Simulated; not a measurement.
# Os: a strain scan, part 2 of 2

The task, for Os: see how energy and stress answer to the strain pattern (1, 1, 0, 0, 0, 0).

DFT r2SCAN, scalar-relativistic, plane waves, PAW. The steps go on from the part before.

**8. Point ε = 0.1500**

input.yaml reads:

```yaml
crystal:
  lattice:
    - [0.0, 2.23675, 1.945]
    - [2.23675, 0.0, 1.945]
    - [2.23675, 2.23675, 0.0]
  atoms:
    - { symbol: Os, position: [0.0, 0.0, 0.0] }
basis:
  ecutwfc: 500
kpoints:
  mp_grid: { grid: [20, 20, 20] }
hamiltonian:
  xc: r2scan
scf:
  occupations: { method: gaussian, width: 0.15 }
output:
  forces: true
  stress: true
  eigenvalues: true
```

Started as:

```sh
$ dft run input.yaml --threads 1 --pin off --max-ram 2560MiB --backend cpu --events-out ev --progress --plain --runs-dir out
```

Log:

```text
Warning: RAYON_NUM_THREADS=1 ignored (pool sized by the plan → 1); use --threads N
Engine: dft, aarch64-unknown-linux-gnu
Pseudopotentials: kind: paw
Pseudopotential: Os, paw, valence charge 16, recommended cutoff 500 eV (meta_gga), Os.paw
Functional definition: r2SCAN
  parameter k0 = 0.174
  parameter k1 = 0.065
  parameter a1 = 4.9479
  exchange = r2scan_x(k0 = k0, k1 = k1, a1 = a1)
  correlation = r2scan_c
Crystal: 1 atoms, lattice volume = 19.462 Å³
Basis set: ecut = 500 eV, 479 PW (Γ), exchange–correlation on 96×96×96 points (64 copies of the dense FFT grid, shifted against one another)
Bands: 12, of which v1, the nominal top of the filled ones, is band 8 counted from 1 (7 counted from 0)
Symmetry: 16 space group operations
Space group: I4/mmm (ITA 139), of the structure as read, at distance tolerance 2.7e-5 Å
k-points: 641 of 8000
Non-local potential: Os, projectors of the file, l = 0: 3, l = 1: 2, l = 2: 2, l = 3: 1
PAW form: soft (Blöchl's): semilocal exchange-correlation on the pseudo side does not see the compensation charge
PAW frozen core: Os, regenerated for the run's functional (the file was generated under x = pbe(κ = 0.804, μ = 0.2195149727645171), c = pbe(β = 0.06672455060314922))
PAW one-centre angular grid: Os, 590 points (default); XC on 160 Gauss nodes
Initial density: superposition of atomic densities (neutral atoms: chi_scale 0, normalization atom), corrected by the library's trained network
Initial wavefunctions: pseudopotential atomic-orbital guess
Functional: x = r2scan, c = r2scan; τ floored in thin density (d = 2e-4 eV/Å³)
SCF iter   1: F=—  HF=-11395.916820 eV  |F-HF|=—  |Δ(HF+E_count)|=         —  Δρ=7.46e-3  dr2=2.54e-3  dr2_τ=6.45e-3  ethr=1.77e-3  ⟨swp⟩=4.8  Hψ=41227  notcnv=0
preconditioner: auto → none  [metal: Δε(μ)=0.009 eV  Ē_g=9.116 eV  σ=0.150 eV  W_gap=0.04  n_scr=8 (ndim 8)  ℏωp=23.8 eV  f_vac=0.000  D(μ)=1.36/eV (n_scr^D=14)  sad-step TF]
SCF iter   2: F=—  HF=-11395.925713 eV  |F-HF|=—  |Δ(HF+E_count)|=   8.89e-3  Δρ=4.07e-3  dr2=7.12e-4  dr2_τ=1.80e-4  ethr=1.59e-5  ⟨swp⟩=2.0  Hψ=15347  notcnv=0
SCF iter   3: F=—  HF=-11395.926815 eV  |F-HF|=—  |Δ(HF+E_count)|=   1.10e-3  Δρ=4.14e-4  dr2=1.44e-5  dr2_τ=8.80e-6  ethr=4.45e-6  ⟨swp⟩=2.0  Hψ=10225  notcnv=0
SCF iter   4: F=—  HF=-11395.926829 eV  |F-HF|=—  |Δ(HF+E_count)|=   1.44e-5  Δρ=1.26e-4  dr2=2.76e-6  dr2_τ=5.30e-7  ethr=9.03e-8  ⟨swp⟩=2.9  Hψ=12943  notcnv=0
SCF iter   5: F=—  HF=-11395.926833 eV  |F-HF|=—  |Δ(HF+E_count)|=   3.46e-6  Δρ=6.73e-5  dr2=5.01e-7  dr2_τ=9.99e-8  ethr=1.72e-8  ⟨swp⟩=2.0  Hψ=10343  notcnv=0
SCF iter   6: F=-11395.926834 eV  HF=-11395.926834 eV  |F-HF|=6.21e-8  |Δ(HF+E_count)|=   1.43e-6  Δρ=1.92e-5  dr2=3.71e-8  dr2_τ=2.45e-9  ethr=6.25e-10  ⟨swp⟩=5.8  Hψ=34651  notcnv=0
SCF 1 converged in 6 iterations: F = -11395.926834 eV  dr2 = 3.71e-8
SCF converged after 6 iterations
Free energy (F): -11395.926834 eV
Harris-Foulkes:  -11395.926834 eV  (|F-HF|=6.21e-8)
Internal energy: -11395.911711 eV  (E = F + TS)
E sigma→0 (E₀):  -11395.919273 eV
Entropy (-TS):   -0.015123 eV (-15.123 meV/atom)
Fermi energy:    16.942216 eV
--- Per-component energies (eV) ---
  E_band       = -207.963968
  E_kinetic    = 553.766596
  E_local      = -1108.188005  (includes V_loc(G=0)·N_el)
  E_nonlocal   = -3.168585
  E_hartree    = 426.869341
  E_xc         = -248.118788
  E_vxc        = -307.251761  (∫ρ·V_xc dr)
  E_paw        = -9037.752490  (= ΣΔE_a)
  E_vpaw       = -215.009074  (= ΣTr[D̂ρ^β])
  E_aug_tail   = -0.000152  (compensation charges beyond the density's cutoff)
  E_vtau       = 18.150112  (kinetic-family band-sum trace: ∫τ·v_τ [+ j·A + Jᵃ·Aᵃ] dr)
  E_ewald      = -1978.934617
  E_core_change = -0.385013  (= ΣΔE_core)
  E_smearing   = -0.015123  (= −TS)
  E_closure    = -0.000000  (closes the sum)
  Σ components = -11395.926834   (vs F -11395.926834, Δ=0.00e0)
--- Forces (eV/Å), atoms counted from 1 ---
  atom   1  Os    -0.00000000     0.00000000     0.00000000
  max |Σ_I F_I| component: 6.16e-32 eV/Å
--- Stress (GPa, compression-positive) ---
      -66.853642       0.000000      -0.000000
        0.000000     -66.853642      -0.000000
       -0.000000      -0.000000     -44.444521
  P = ⅓ Tr σ = -59.3839 GPa (-593.839 kbar)
--- Band table (eV; the first three rows and the last of 641) ---
  k-point 0: bands = ["-71.2601", "-29.7835", "-29.7835", "-29.7521", "8.3482", "14.6576", "14.6576", "15.9415", "15.9844", "17.4571", "31.3511", "34.3642"]
  k-point 1: bands = ["-71.2595", "-29.7893", "-29.7857", "-29.7558", "8.4371", "14.6534", "14.6903", "15.9309", "15.9819", "17.4259", "31.4807", "34.2340"]
  k-point 2: bands = ["-71.2577", "-29.8108", "-29.7922", "-29.7619", "8.6985", "14.6315", "14.7663", "15.9147", "15.9988", "17.3448", "31.8296", "33.6704"]
  k-point 640: bands = ["-71.2188", "-30.0955", "-29.9812", "-29.9812", "12.0992", "12.3653", "18.2969", "18.7928", "18.7928", "20.5955", "26.0401", "26.0401"]
```

It took 19 s on 1 thread of Arm Neoverse V1, shared host; peak memory 0.49 GiB.

**9. At ε = -0.1125**

Changes to input.yaml since step 8:

```diff
@@ -2,5 +2,5 @@
   lattice:
-    - [0.0, 2.23675, 1.945]
-    - [2.23675, 0.0, 1.945]
-    - [2.23675, 2.23675, 0.0]
+    - [0.0, 1.7261875, 1.945]
+    - [1.7261875, 0.0, 1.945]
+    - [1.7261875, 1.7261875, 0.0]
   atoms:
```

Started as:

```sh
$ dft run input.yaml --threads 1 --pin off --max-ram 2560MiB --backend cpu --events-out ev --progress --plain --runs-dir out
```

Log:

```text
Warning: RAYON_NUM_THREADS=1 ignored (pool sized by the plan → 1); use --threads N
[... 9 set-up lines as earlier in the session ...]
Crystal: 1 atoms, lattice volume = 11.591 Å³
Basis set: ecut = 500 eV, 291 PW (Γ), exchange–correlation on 80×80×72 points (64 copies of the dense FFT grid, shifted against one another)
Bands: 12, of which v1, the nominal top of the filled ones, is band 8 counted from 1 (7 counted from 0)
[... 2 set-up lines as earlier in the session ...]
k-points: 641 of 8000
[... 7 set-up lines as earlier in the session ...]
SCF iter   1: F=—  HF=-11396.395278 eV  |F-HF|=—  |Δ(HF+E_count)|=         —  Δρ=1.05e-2  dr2=3.86e-3  dr2_τ=5.58e-2  ethr=1.77e-3  ⟨swp⟩=5.0  Hψ=40431  notcnv=0
preconditioner: auto → none  [metal: Δε(μ)=0.005 eV  Ē_g=14.950 eV  σ=0.150 eV  W_gap=0.02  n_scr=0 (ndim 8)  ℏωp=30.8 eV  f_vac=0.000  D(μ)=0.66/eV (n_scr^D=8)]
SCF iter   2: F=—  HF=-11396.433402 eV  |F-HF|=—  |Δ(HF+E_count)|=   3.81e-2  Δρ=4.73e-3  dr2=5.40e-4  dr2_τ=1.69e-4  ethr=2.41e-5  ⟨swp⟩=2.1  Hψ=16086  notcnv=0  defer=2
SCF iter   3: F=—  HF=-11396.433652 eV  |F-HF|=—  |Δ(HF+E_count)|=   2.50e-4  Δρ=8.11e-4  dr2=1.42e-5  dr2_τ=5.00e-6  ethr=3.38e-6  ⟨swp⟩=2.1  Hψ=10241  notcnv=0  defer=2
SCF iter   4: F=—  HF=-11396.433663 eV  |F-HF|=—  |Δ(HF+E_count)|=   1.11e-5  Δρ=1.10e-4  dr2=5.98e-7  dr2_τ=2.62e-7  ethr=8.87e-8  ⟨swp⟩=2.4  Hψ=12866  notcnv=0  defer=2
iter 5 did not close the SCF: its close was put off for the readings that it lacked (scf_convergence_deferred on its scf_iter line)
SCF iter   5: F=-11396.433663 eV  HF=-11396.433663 eV  |F-HF|=8.12e-8  |Δ(HF+E_count)|=   3.17e-7  Δρ=3.31e-5  dr2=4.06e-8  dr2_τ=1.77e-8  ethr=3.74e-9  ⟨swp⟩=2.1  Hψ=11593  notcnv=0  defer=2
SCF iter   6: F=-11396.433663 eV  HF=-11396.433663 eV  |F-HF|=5.07e-9  |Δ(HF+E_count)|=   9.34e-8  Δρ=8.37e-6  dr2=3.25e-9  dr2_τ=2.79e-10  ethr=2.54e-10  ⟨swp⟩=2.6  Hψ=28581  notcnv=0
SCF 1 converged in 6 iterations: F = -11396.433663 eV  dr2 = 3.25e-9
SCF converged after 6 iterations
Free energy (F): -11396.433663 eV
Harris-Foulkes:  -11396.433663 eV  (|F-HF|=5.07e-9)
Internal energy: -11396.426171 eV  (E = F + TS)
E sigma→0 (E₀):  -11396.429917 eV
Entropy (-TS):   -0.007492 eV (-7.492 meV/atom)
Fermi energy:    32.095758 eV
--- Per-component energies (eV) ---
  E_band       = 9.596242
  E_kinetic    = 575.235523
  E_local      = -600.152892  (includes V_loc(G=0)·N_el)
  E_nonlocal   = 1.336540
  E_hartree    = 276.893864
  E_xc         = -256.899116
  E_vxc        = -319.938107  (∫ρ·V_xc dr)
  E_paw        = -9041.100584  (= ΣΔE_a)
  E_vpaw       = -219.325593  (= ΣTr[D̂ρ^β])
  E_aug_tail   = -0.000153  (compensation charges beyond the density's cutoff)
  E_vtau       = 18.652276  (kinetic-family band-sum trace: ∫τ·v_τ [+ j·A + Jᵃ·Aᵃ] dr)
  E_ewald      = -2351.354340
  E_core_change = -0.385013  (= ΣΔE_core)
  E_smearing   = -0.007492  (= −TS)
  E_closure    = 0.000000  (closes the sum)
  Σ components = -11396.433663   (vs F -11396.433663, Δ=0.00e0)
--- Forces (eV/Å), atoms counted from 1 ---
  atom   1  Os     0.00000000    -0.00000000    -0.00000000
  max |Σ_I F_I| component: 9.86e-32 eV/Å
--- Stress (GPa, compression-positive) ---
      159.631281       0.000000      -0.000000
        0.000000     159.631281      -0.000000
       -0.000000      -0.000000      77.304770
  P = ⅓ Tr σ = 132.1891 GPa (1321.891 kbar)
--- Band table (eV; the first three rows and the last of 641) ---
  k-point 0: bands = ["-56.7671", "-14.6928", "-14.5303", "-14.5303", "19.1061", "26.4961", "28.9013", "28.9013", "30.2984", "33.7205", "45.7455", "49.5234"]
  k-point 1: bands = ["-56.7605", "-14.7156", "-14.5785", "-14.5330", "19.2639", "26.5472", "28.8002", "28.9726", "30.2833", "33.6160", "46.0428", "49.6746"]
  k-point 2: bands = ["-56.7414", "-14.8271", "-14.6713", "-14.5410", "19.7168", "26.6727", "28.5228", "29.1731", "30.3025", "33.3388", "46.8437", "49.9341"]
  k-point 640: bands = ["-56.5050", "-16.5817", "-15.0495", "-15.0495", "21.8997", "22.8429", "33.3099", "35.8043", "36.3746", "36.3746", "46.1595", "47.4561"]
```

Wall time 12 s (1 thread of Arm Neoverse V1, shared host); peak memory 0.4 GiB.

**10. ε = 0.0750**

Changes to input.yaml since step 9:

```diff
@@ -2,5 +2,5 @@
   lattice:
-    - [0.0, 1.7261875, 1.945]
-    - [1.7261875, 0.0, 1.945]
-    - [1.7261875, 1.7261875, 0.0]
+    - [0.0, 2.090875, 1.945]
+    - [2.090875, 0.0, 1.945]
+    - [2.090875, 2.090875, 0.0]
   atoms:
```

Started as:

```sh
$ dft run input.yaml --threads 1 --pin off --max-ram 2560MiB --backend cpu --events-out ev --progress --plain --runs-dir out
```

Log:

```text
[... 30 lines left out ...]
SCF 1 converged in 6 iterations: F = -11396.885989 eV  dr2 = 5.94e-9
SCF converged after 6 iterations
Free energy (F): -11396.885989 eV
Harris-Foulkes:  -11396.885989 eV  (|F-HF|=1.84e-8)
Internal energy: -11396.874178 eV  (E = F + TS)
E sigma→0 (E₀):  -11396.880084 eV
Entropy (-TS):   -0.011811 eV (-11.811 meV/atom)
Fermi energy:    20.175780 eV
--- Per-component energies (eV) ---
  E_band       = -161.219599
  E_kinetic    = 556.238989
  E_local      = -976.326981  (includes V_loc(G=0)·N_el)
  E_nonlocal   = -2.705539
  E_hartree    = 384.248188
  E_xc         = -249.866094
  E_vxc        = -309.743846  (∫ρ·V_xc dr)
  E_paw        = -9038.039610  (= ΣΔE_a)
  E_vpaw       = -215.385731  (= ΣTr[D̂ρ^β])
  E_aug_tail   = -0.000147  (compensation charges beyond the density's cutoff)
  E_vtau       = 18.207453  (kinetic-family band-sum trace: ∫τ·v_τ [+ j·A + Jᵃ·Aᵃ] dr)
  E_ewald      = -2070.037970
  E_core_change = -0.385013  (= ΣΔE_core)
  E_smearing   = -0.011811  (= −TS)
  E_closure    = 0.000000  (closes the sum)
  Σ components = -11396.885989   (vs F -11396.885989, Δ=0.00e0)
--- Forces (eV/Å), atoms counted from 1 ---
  atom   1  Os     0.00000000     0.00000000     0.00000000
  max |Σ_I F_I| component: 4.93e-32 eV/Å
--- Stress (GPa, compression-positive) ---
      -55.113100       0.000000       0.000000
        0.000000     -55.113100       0.000000
        0.000000       0.000000     -38.389721
  P = ⅓ Tr σ = -49.5386 GPa (-495.386 kbar)
--- Band table (eV; the first three rows and the last of 641) ---
  k-point 0: bands = ["-68.1400", "-26.5698", "-26.5698", "-26.5504", "10.5245", "17.5760", "17.5760", "18.4190", "19.5953", "20.6107", "34.3805", "38.6354"]
  k-point 1: bands = ["-68.1388", "-26.5812", "-26.5726", "-26.5553", "10.6255", "17.5611", "17.6180", "18.4184", "19.5792", "20.5732", "34.5508", "38.4154"]
  k-point 2: bands = ["-68.1355", "-26.6218", "-26.5809", "-26.5616", "10.9216", "17.4963", "17.7254", "18.4442", "19.5542", "20.4776", "35.0249", "37.6161"]
  k-point 640: bands = ["-68.0690", "-27.1146", "-26.8394", "-26.8394", "14.1907", "14.6615", "21.9166", "22.5621", "22.5621", "23.1283", "30.6979", "30.6979"]
```

Wall time 16 s (1 thread of Arm Neoverse V1, shared host); peak memory 0.47 GiB.

**11. ε = -0.0375**

Changes to input.yaml since step 10:

```diff
@@ -2,5 +2,5 @@
   lattice:
-    - [0.0, 2.090875, 1.945]
-    - [2.090875, 0.0, 1.945]
-    - [2.090875, 2.090875, 0.0]
+    - [0.0, 1.8720625, 1.945]
+    - [1.8720625, 0.0, 1.945]
+    - [1.8720625, 1.8720625, 0.0]
   atoms:
```

Started as:

```sh
$ dft run input.yaml --threads 1 --pin off --max-ram 2560MiB --backend cpu --events-out ev --progress --plain --runs-dir out
```

Log:

```text
[... 31 lines left out ...]
SCF 1 converged in 6 iterations: F = -11397.446901 eV  dr2 = 7.83e-10
SCF converged after 6 iterations
Free energy (F): -11397.446901 eV
Harris-Foulkes:  -11397.446901 eV  (|F-HF|=1.28e-9)
Internal energy: -11397.437680 eV  (E = F + TS)
E sigma→0 (E₀):  -11397.442291 eV
Entropy (-TS):   -0.009221 eV (-9.221 meV/atom)
Fermi energy:    26.531847 eV
--- Per-component energies (eV) ---
  E_band       = -69.957246
  E_kinetic    = 564.680680
  E_local      = -759.020390  (includes V_loc(G=0)·N_el)
  E_nonlocal   = -0.991279
  E_hartree    = 319.516493
  E_xc         = -253.541837
  E_vxc        = -315.054268  (∫ρ·V_xc dr)
  E_paw        = -9039.299619  (= ΣΔE_a)
  E_vpaw       = -217.014040  (= ΣTr[D̂ρ^β])
  E_aug_tail   = -0.000160  (compensation charges beyond the density's cutoff)
  E_vtau       = 18.409387  (kinetic-family band-sum trace: ∫τ·v_τ [+ j·A + Jᵃ·Aᵃ] dr)
  E_ewald      = -2228.396554
  E_core_change = -0.385013  (= ΣΔE_core)
  E_smearing   = -0.009221  (= −TS)
  E_closure    = 0.000000  (closes the sum)
  Σ components = -11397.446901   (vs F -11397.446901, Δ=0.00e0)
--- Forces (eV/Å), atoms counted from 1 ---
  atom   1  Os     0.00000000     0.00000000    -0.00000000
  max |Σ_I F_I| component: 3.08e-33 eV/Å
--- Stress (GPa, compression-positive) ---
       19.522317       0.000000       0.000000
        0.000000      19.522317      -0.000000
        0.000000       0.000000       4.824977
  P = ⅓ Tr σ = 14.6232 GPa (146.232 kbar)
--- Band table (eV; the first three rows and the last of 641) ---
  k-point 0: bands = ["-62.0322", "-20.2208", "-20.2008", "-20.2008", "14.9645", "22.8684", "23.4950", "23.4950", "26.1345", "26.9599", "40.3764", "45.6497"]
  k-point 1: bands = ["-62.0291", "-20.2433", "-20.2166", "-20.2042", "15.0931", "22.8831", "23.4550", "23.5534", "26.0994", "26.9051", "40.6148", "45.5810"]
  k-point 2: bands = ["-62.0199", "-20.3364", "-20.2342", "-20.2142", "15.4665", "22.8448", "23.4260", "23.7131", "26.0251", "26.7673", "41.2784", "44.7787"]
  k-point 640: bands = ["-61.8753", "-21.3946", "-20.6096", "-20.6096", "18.2522", "19.0597", "28.3839", "29.1865", "29.9341", "29.9341", "39.2102", "39.6828"]
```

Run time: 13 s. Hardware: 1 thread of Arm Neoverse V1, shared host; peak memory 0.42 GiB.

**12. At ε = 0.1312**

Changes to input.yaml since step 11:

```diff
@@ -2,5 +2,5 @@
   lattice:
-    - [0.0, 1.8720625, 1.945]
-    - [1.8720625, 0.0, 1.945]
-    - [1.8720625, 1.8720625, 0.0]
+    - [0.0, 2.200184, 1.945]
+    - [2.200184, 0.0, 1.945]
+    - [2.200184, 2.200184, 0.0]
   atoms:
```

Started as:

```sh
$ dft run input.yaml --threads 1 --pin off --max-ram 2560MiB --backend cpu --events-out ev --progress --plain --runs-dir out
```

Log:

```text
[... 31 lines left out ...]
SCF 1 converged in 6 iterations: F = -11396.187857 eV  dr2 = 4.59e-9
SCF converged after 6 iterations
Free energy (F): -11396.187857 eV
Harris-Foulkes:  -11396.187857 eV  (|F-HF|=4.07e-9)
Internal energy: -11396.173767 eV  (E = F + TS)
E sigma→0 (E₀):  -11396.180812 eV
Entropy (-TS):   -0.014090 eV (-14.090 meV/atom)
Fermi energy:    17.690771 eV
--- Per-component energies (eV) ---
  E_band       = -197.122702
  E_kinetic    = 554.215385
  E_local      = -1076.055938  (includes V_loc(G=0)·N_el)
  E_nonlocal   = -3.086867
  E_hartree    = 416.262115
  E_xc         = -248.512681
  E_vxc        = -307.811310  (∫ρ·V_xc dr)
  E_paw        = -9037.796701  (= ΣΔE_a)
  E_vpaw       = -215.067556  (= ΣTr[D̂ρ^β])
  E_aug_tail   = -0.000147  (compensation charges beyond the density's cutoff)
  E_vtau       = 18.160359  (kinetic-family band-sum trace: ∫τ·v_τ [+ j·A + Jᵃ·Aᵃ] dr)
  E_ewald      = -2000.813919
  E_core_change = -0.385013  (= ΣΔE_core)
  E_smearing   = -0.014090  (= −TS)
  E_closure    = 0.000000  (closes the sum)
  Σ components = -11396.187857   (vs F -11396.187857, Δ=0.00e0)
--- Forces (eV/Å), atoms counted from 1 ---
  atom   1  Os    -0.00000000    -0.00000000    -0.00000000
  max |Σ_I F_I| component: 4.93e-32 eV/Å
--- Stress (GPa, compression-positive) ---
      -65.528086       0.000000      -0.000000
        0.000000     -65.528086      -0.000000
       -0.000000      -0.000000     -43.712310
  P = ⅓ Tr σ = -58.2562 GPa (-582.562 kbar)
--- Band table (eV; the first three rows and the last of 641) ---
  k-point 0: bands = ["-70.5382", "-29.0416", "-29.0416", "-29.0122", "8.8478", "15.3283", "15.3283", "16.5306", "16.8118", "18.2073", "32.0521", "35.3536"]
  k-point 1: bands = ["-70.5375", "-29.0484", "-29.0439", "-29.0162", "8.9394", "15.3222", "15.3632", "16.5218", "16.8064", "18.1743", "32.1919", "35.2071"]
  k-point 2: bands = ["-70.5354", "-29.0735", "-29.0508", "-29.0224", "9.2087", "15.2929", "15.4470", "16.5134", "16.8144", "18.0885", "32.5731", "34.5975"]
  k-point 640: bands = ["-70.4908", "-29.4013", "-29.2556", "-29.2556", "12.5874", "12.9003", "19.1311", "19.6667", "19.6667", "21.1738", "27.1242", "27.1242"]
```

Run time: 18 s. Hardware: 1 thread of Arm Neoverse V1, shared host; peak memory 0.49 GiB.

**13. All points together**

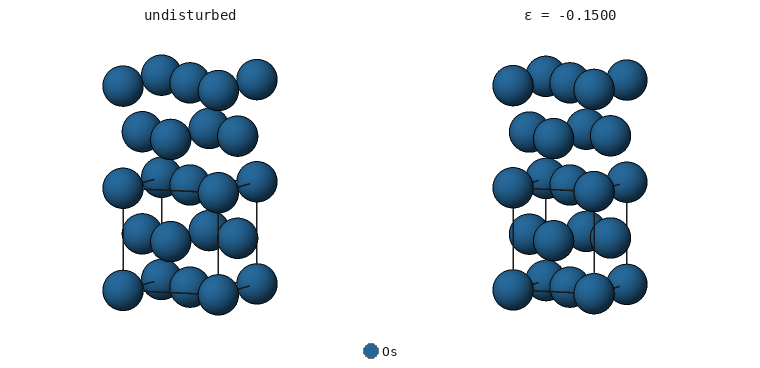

The undisturbed cell and the costliest point of the scan, at one scale, with neighbouring cells.

All points in order; energies are free energies above the reference cell:

```
      ε  ΔE (meV/atom)  stress on the pattern (GPa)  pressure (GPa)
-0.1500         2308.3                      -563.88           234.0
-0.1125         1011.7                      -319.26           132.2
-0.0750          295.2                      -151.87            62.2
-0.0375           -1.5                       -39.04            14.6
 0.0000            0.0                        33.79           -16.9
 0.0375          207.1                        80.71           -37.2
 0.0750          559.4                       110.23           -49.5
 0.1125         1009.0                       126.55           -56.4
 0.1312         1257.5                       131.06           -58.3
 0.1500         1518.5                       133.71           -59.4
```

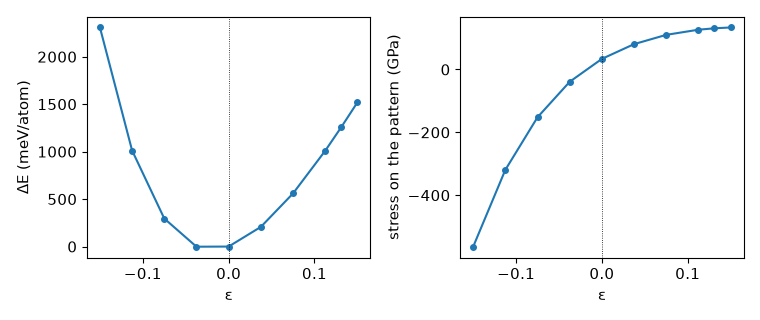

ΔE and stress on the pattern along the scan.

**14. Results**

What follows sums up all 2 parts.

```
                                  quantity     value
slope of the stress at ε = 0, over ±0.0375  1597 GPa
```

What this shows: The slope of the stress at zero strain, 1597 GPa, estimates C11 + C22 + 2 C12 with clamped ions in this Cartesian frame. The step is wide, so higher orders mix in. The reference stands under -16.9 GPa, so this is no zero-stress constant. The energy drops below the reference, by 1.5 meV/atom at ε = -0.0375; the cell was taken as given and not relaxed at this level. Compression costs more than tension: 2308.3 against 1518.5 meV/atom at the ends. The runs treat Os without spin-orbit coupling.
